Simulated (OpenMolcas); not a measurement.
# CH6BNO2 (SMILES COB(N)O): a chain of runs, part 3 of 3

OpenMolcas 26.06. Earlier steps stand in the parts before.

**6. The energy along one coordinate at MC-PDFT[tPBE](2,2)/ANO-RCC-VDZP (DKH2, RICD fitting) (run 5)**

Contents of step5.input:

```
* CH6BNO2 MC-PDFT
>>> EXPORT MOLCAS_PRINT=2
>>> COPY $CurrDir/step2.RasOrb $Project.RasOrb
>>> ForEach K in (1, 2, 3, 4, 5, 6, 7, 8, 9)
&GATEWAY
COORD
$CurrDir/point$K.xyz
BASIS
ANO-RCC-VDZP
GROUP
NoSym
RICD
&SEWARD
&RASSCF
FILEORB
$Project.RasOrb
SPIN
1
NACTEL
2 0 0
INACTIVE
19
RAS2
2
ORBLISTING
Nothing
&MCPDFT
KSDFT
T:PBE
>>> EndDo
```

On the command line:

```sh
export MOLCAS_MEM=1860
pymolcas step5.input > step5.log
```

Output:

```text
--- Start Module: gateway ---

                                              &GATEWAY

                       available to each process: 1.9 GB of memory, 1 thread

++    Symmetry information:
      ---------------------

                    Character Table for C1

                             E
                    a        1  x, y, xy, Rz, z, xz, Ry, yz, Rx, I
--

++    Basis set information:
      ----------------------

      Basis set label: C.ANO-RCC...3S2P1D.

      Electronic valence basis set:
      ------------------
      Associated Effective Charge   6.000000 au
      Associated Actual Charge      6.000000 au
      Nuclear Model: Point charge

      Shell  nPrim  nBasis  Cartesian Spherical Contaminant
         s      14       3        X
         p       9       2        X
         d       4       1                 X

      Basis set label: O.ANO-RCC...3S2P1D.

      Electronic valence basis set:
      ------------------
      Associated Effective Charge   8.000000 au
      Associated Actual Charge      8.000000 au
      Nuclear Model: Point charge

      Shell  nPrim  nBasis  Cartesian Spherical Contaminant
         s      14       3        X
         p       9       2        X
         d       4       1                 X

      Basis set label: B.ANO-RCC...3S2P1D.

      Electronic valence basis set:
      ------------------
      Associated Effective Charge   5.000000 au
      Associated Actual Charge      5.000000 au
      Nuclear Model: Point charge

      Shell  nPrim  nBasis  Cartesian Spherical Contaminant
         s      14       3        X
         p       9       2        X
         d       5       1                 X

      Basis set label: N.ANO-RCC...3S2P1D.

      Electronic valence basis set:
      ------------------
      Associated Effective Charge   7.000000 au
      Associated Actual Charge      7.000000 au
      Nuclear Model: Point charge

      Shell  nPrim  nBasis  Cartesian Spherical Contaminant
         s      14       3        X
         p       9       2        X
         d       4       1                 X

      Basis set label: O.ANO-RCC...3S2P1D.

      Electronic valence basis set:
      ------------------
      Associated Effective Charge   8.000000 au
      Associated Actual Charge      8.000000 au
      Nuclear Model: Point charge

      Shell  nPrim  nBasis  Cartesian Spherical Contaminant
         s      14       3        X
         p       9       2        X
         d       4       1                 X

      Basis set label: H.ANO-RCC...2S1P.

      Electronic valence basis set:
      ------------------
      Associated Effective Charge   1.000000 au
      Associated Actual Charge      1.000000 au
      Nuclear Model: Point charge

      Shell  nPrim  nBasis  Cartesian Spherical Contaminant
         s       8       2        X
         p       4       1        X
--

++    Molecular structure info:
      -------------------------

                    ************************************************
                    **** Cartesian Coordinates / bohr, angstrom ****
                    ************************************************

     Center  Label                x              y              z                     x              y              z
        1      C1               1.511707       1.703036       2.141748              0.799961       0.901208       1.133364
        2      O2              -0.680753       0.287442       1.667048             -0.360239       0.152108       0.882164
        3      B3              -1.053596      -0.863779      -0.632559             -0.557539      -0.457092      -0.334736
[... 7 lines of this table left out ...]
       11      H11             -4.266319      -2.176005       0.527355             -2.257639      -1.151492       0.279064

                    ***************************************
                    *    InterNuclear Distances / bohr    *
                    ***************************************

               1 C1            2 O2            3 B3            4 N4            5 O5            6 H6
    1 C1       0.000000
    2 O2       2.652570        0.000000
    3 B3       4.567943        2.598561        0.000000
    4 N4       5.430150        4.635043        2.663436        0.000000
[... 6 lines of this table left out ...]
   11 H11      7.144145        4.497083        3.659088        6.057426        1.812421        8.094668

               7 H7            8 H8            9 H9           10 H10          11 H11
    7 H7       0.000000
    8 H8       3.349463        0.000000
    9 H9       7.079071        4.708561        0.000000
   10 H10      9.340101        7.230954        3.030961        0.000000
   11 H11      8.116648        8.095237        7.502961        6.698195        0.000000

                    *******************************************
                    *    InterNuclear Distances / angstrom    *
                    *******************************************

               1 C1            2 O2            3 B3            4 N4            5 O5            6 H6
    1 C1       0.000000
    2 O2       1.403680        0.000000
    3 B3       2.417251        1.375099        0.000000
    4 N4       2.873512        2.452759        1.409429        0.000000
[... 6 lines of this table left out ...]
   11 H11      3.780519        2.379754        1.936306        3.205452        0.959092        4.283514

[... 179 lines left out ...]
      Convergence after  9 iterations
[... 12 lines left out ...]
      conf/sym  11     Coeff  Weight
[... 14 lines left out ...]
      RASSCF energy for state  1                   -270.63070938
[... 42 lines left out ...]
      Dipole Moment (debye):
[... 111 lines left out ...]
      Wave function energy weight                0.00
[... 314 lines left out ...]
      Nuclear repulsion energy =  176.31253477
[... 89 lines left out ...]
      printout of CI-coefficients larger than  0.05 for root  1
[... 9 lines left out ...]
      *                                                    Final results                                                     *
[... 19 lines left out ...]
::    RASSCF root number  1 Total energy:   -270.64248762
[... 85 lines left out ...]
      Spin density orbitals for root   1 are written to the SPDORB.1 file
[... 117 lines left out ...]
      Total MCPDFT energy for state   1                                  -271.80815847
[... 331 lines left out ...]
      Convergence after 11 iterations
[... 12 lines left out ...]
      conf/sym  11     Coeff  Weight
[... 14 lines left out ...]
      RASSCF energy for state  1                   -270.63598338
[... 42 lines left out ...]
      Dipole Moment (debye):
[... 111 lines left out ...]
      Wave function energy weight                0.00
[... 314 lines left out ...]
      Nuclear repulsion energy =  175.27611424
[... 89 lines left out ...]
      printout of CI-coefficients larger than  0.05 for root  1
[... 9 lines left out ...]
      *                                                    Final results                                                     *
[... 19 lines left out ...]
::    RASSCF root number  1 Total energy:   -270.61041282
[... 85 lines left out ...]
      Spin density orbitals for root   1 are written to the SPDORB.1 file
[... 117 lines left out ...]
      Total MCPDFT energy for state   1                                  -271.77606561
[... 331 lines left out ...]
      Convergence after 10 iterations
[... 12 lines left out ...]
      conf/sym  11     Coeff  Weight
[... 14 lines left out ...]
      RASSCF energy for state  1                   -270.56791774
[... 42 lines left out ...]
      Dipole Moment (debye):
[... 111 lines left out ...]
      Wave function energy weight                0.00
[... 312 lines left out ...]
      Nuclear repulsion energy =  173.99290008
[... 89 lines left out ...]
      printout of CI-coefficients larger than  0.05 for root  1
[... 9 lines left out ...]
      *                                                    Final results                                                     *
[... 19 lines left out ...]
::    RASSCF root number  1 Total energy:   -270.52072211
[... 85 lines left out ...]
      Spin density orbitals for root   1 are written to the SPDORB.1 file
[... 117 lines left out ...]
      Total MCPDFT energy for state   1                                  -271.67988473
[... 329 lines left out ...]
      Convergence after 10 iterations
[... 12 lines left out ...]
      conf/sym  11     Coeff  Weight
[... 14 lines left out ...]
      RASSCF energy for state  1                   -270.48205839
[... 42 lines left out ...]
      Dipole Moment (debye):
[... 111 lines left out ...]
      Wave function energy weight                0.00
[... 312 lines left out ...]
      Nuclear repulsion energy =  172.65660913
[... 89 lines left out ...]
      printout of CI-coefficients larger than  0.05 for root  1
[... 9 lines left out ...]
      *                                                    Final results                                                     *
[... 19 lines left out ...]
::    RASSCF root number  1 Total energy:   -270.45757591
[... 85 lines left out ...]
      Spin density orbitals for root   1 are written to the SPDORB.1 file
[... 117 lines left out ...]
      Total MCPDFT energy for state   1                                  -271.59840999
[... 329 lines left out ...]
      Convergence after  9 iterations
[... 12 lines left out ...]
      conf/sym  11     Coeff  Weight
[... 14 lines left out ...]
      RASSCF energy for state  1                   -270.44860501
[... 42 lines left out ...]
      Dipole Moment (debye):
[... 14 lines left out ...]
++    LoProp analysis:
      ----------------

++    Static properties:
      ------------------

      LoProp Charges per center

                   C1       O2       B3       N4       O5       H6       H7       H8       H9       H10
      Nuclear      6.0000   8.0000   5.0000   7.0000   8.0000   1.0000   1.0000   1.0000   1.0000   1.0000
      Electronic  -6.0291  -8.4865  -4.4268  -7.3461  -8.5929  -0.9173  -0.8956  -0.9173  -0.9981  -0.7484

      Total       -0.0291  -0.4865   0.5732  -0.3461  -0.5929   0.0827   0.1044   0.0827   0.0019   0.2516

                   H11
      Nuclear      1.0000
      Electronic  -0.6420

      Total        0.3580
--

      Natural Bond Order analysis for root number:  1

++    Natural Bond Order analysis
      ---------------------------
      Based on LoProp computed density
      -------------------------------------------------------------------------------------
      Atom A       Atom B       Bond Order
      -------------------------------------------------------------------------------------
      NBO located      0.997 non-bonded electrons on atom C1
      NBO located      0.999 non-bonded electrons on atom O2
      NBO located      0.991 non-bonded electrons on atom B3
      NBO located      1.001 non-bonded electrons on atom N4
      NBO located      0.999 non-bonded electrons on atom O5
      The remaining   18.145 electrons are to be considered as diffuse
--

--

      Average orbitals are written to the RASORB file
      Natural orbitals for root   1 are written to the RASORB.1 file
      Spin density orbitals for root   1 are written to the SPDORB.1 file

--- Stop Module: rasscf /rc=_RC_ALL_IS_WELL_ ---
--- Module rasscf spent 2 seconds ---

--- Start Module: mcpdft ---

                                              &MCPDFT

                       available to each process: 1.9 GB of memory, 1 thread

 ###############################################################################
 ###    WARNING: Deprecation warning: KSDF should be replaced                ###
 ###    with FUNC keyword                                                    ###
 ###############################################################################

++    Wave function specifications:
      -----------------------------

      Number of closed shell electrons          38
      Number of electrons in active shells       2
      Max number of holes in RAS1 space          0
      Max nr of electrons in RAS3 space          0
      Number of inactive orbitals               19
      Number of active orbitals                  2
      Number of secondary orbitals              79
      Spin quantum number                      0.0
      State symmetry                             1
      Number of CSFs                             3
      Number of RASSCF root(s) available         1
--

++    Orbital specifications:
      -----------------------

      Symmetry species                           1
                                                 a
      Frozen orbitals                            0
      Inactive orbitals                         19
      Active orbitals                            2
      RAS1 orbitals                              0
      RAS2 orbitals                              2
      RAS3 orbitals                              0
      Secondary orbitals                        79
      Deleted orbitals                           0
      Number of basis functions                100
--

++    MCPDFT specifications:
      ----------------------

      Cholesky decomposition                     On
      Type of calculation                        MC-PDFT
      On-Top Functional                          T:PBE
      Exchange scaling factor                    1.00
      Correlation scaling factor                 1.00
      Wave function energy weight                0.00
--

      Numerical integration parameters
      --------------------------------
      Radial quadrature type:                         MHL
      Size of radial grid:                            75
      Lebedev angular grid:                           29
      Angular grid pruned with the crowding factor:  3.00E+00
                                 and fading factor:  6.00E+00
      Screening threshold for integral computation:   1.00E-11
      Radial quadrature accuracy:                     1.00E-25
      Maximum batch size:                             128
      AO values are stored on disk

++    DFT functional specifications:
      ------------------------------
      Using Libxc version: 6.2.2
      Please cite the following reference:
      S. Lehtola, C. Steigemann, M. J.T. Oliveira, and M. A.L. Marques.,  SoftwareX 7, 1–5 (2018) doi:10.1016/j.softx.2017.11.002

      * Perdew, Burke & Ernzerhof
        - J. P. Perdew, K. Burke, and M. Ernzerhof.,  Phys. Rev. Lett. 77, 3865 (1996) doi:10.1103/PhysRevLett.77.3865
        - J. P. Perdew, K. Burke, and M. Ernzerhof.,  Phys. Rev. Lett. 78, 1396 (1997) doi:10.1103/PhysRevLett.78.1396
      * Perdew, Burke & Ernzerhof
        - J. P. Perdew, K. Burke, and M. Ernzerhof.,  Phys. Rev. Lett. 77, 3865 (1996) doi:10.1103/PhysRevLett.77.3865
        - J. P. Perdew, K. Burke, and M. Ernzerhof.,  Phys. Rev. Lett. 78, 1396 (1997) doi:10.1103/PhysRevLett.78.1396
--
   File JOBOLD not found -- use JOBIPH.
      The MO-coefficients are taken from the file:
      JOBIPH
 Reference MC-SCF energies taken from JOBIPH

++    MC-PDFT RESULTS, STATE 0001
      ---------------------------

      MCSCF reference energy                                             -270.44860501

      Integrated total density:                                                 40.000
      Integrated alpha density before functional transformation:                20.000
      Integrated  beta density before functional transformation:                20.000
      Integrated alpha density  after functional transformation:                20.965
      Integrated  beta density  after functional transformation:                19.035
      Integrated alpha tau     before functional transformation:                 0.000
      Integrated  beta tau     before functional transformation:                 0.000
      Integrated alpha tau      after functional transformation:                 0.000
      Integrated  beta tau      after functional transformation:                 0.000
      NOTE:
      Densities after transformation are intermediate quantities
      and should not be interpreted as real spin densities

      Exchange energy scaling factor                                          1.000000
      Correlation energy scaling factor                                       1.000000

      Integrated alpha exchange energy                                      -17.583356
      Integrated beta  exchange energy                                      -16.715189
      Integrated  correlation   energy                                       -1.282737

      Nuclear Repulsion energy                                            171.81745289
      CASSCF contribution energy                                         -236.00339766
      On-top energy                                                       -35.58128124

      Total MCPDFT energy for state   1                                  -271.58467891
--

::    MCPDFT root number  1 Total energy:   -271.58467891

--- Stop Module: mcpdft /rc=_RC_ALL_IS_WELL_ ---
--- Module mcpdft spent 1 second ---

>>> END FOREACH

.##################.
.# Happy landing! #.
.##################.

    Timing: Wall=63.16 User=58.76 System=4.19
```

Wall time 64 s (1 thread of Intel Xeon 6975P-C (Granite Rapids), shared host); peak memory 0.082 GiB.

The scan, from its lowest point:

```tsv
H9–N4 (Å)	energy (kJ/mol)
0.902	31.7
1.002	0.0
1.102	16.6
1.252	84.3
1.453	200.2
1.703	336.8
2.003	461.0
2.404	550.7
3.005	586.7
```

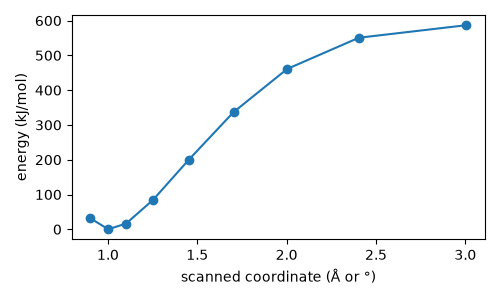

Energy along the scan.

**7. Results**

This closing draws on all 3 parts.

| quantity | value |
| --- | --- |
| run 1, HF/ANO-RCC-MB: total energy | -270.21581 Eh |
| run 1, HF/ANO-RCC-MB: dipole moment | 2.36 D |
| run 1, HF/ANO-RCC-MB: HOMO energy | -12.24 eV |
| run 1, HF/ANO-RCC-MB: LUMO energy | 6.90 eV |
| run 1, HF/ANO-RCC-MB: HOMO–LUMO gap | 19.14 eV |
| run 2, CASSCF(2,2)/ANO-RCC-VDZP: total energy | -270.64249 Eh |
| run 2, CASSCF(2,2)/ANO-RCC-VDZP: dipole moment (CASSCF density) | 2.15 D |
| run 3, CASPT2(2,2)/ANO-RCC-VDZP: lowest energy of the scan | -271.41704 Eh |
| run 4, SC-NEVPT2(2,2)/ANO-RCC-VDZP: lowest energy of the scan | -271.41533 Eh |
| run 5, MC-PDFT[tPBE](2,2)/ANO-RCC-VDZP: lowest energy of the scan | -271.80816 Eh |

**Reading.** Mulliken charges (run 2, CASSCF(2,2)/ANO-RCC-VDZP) run from -0.50 on O2 to +0.67 on B3; they depend strongly on the basis.
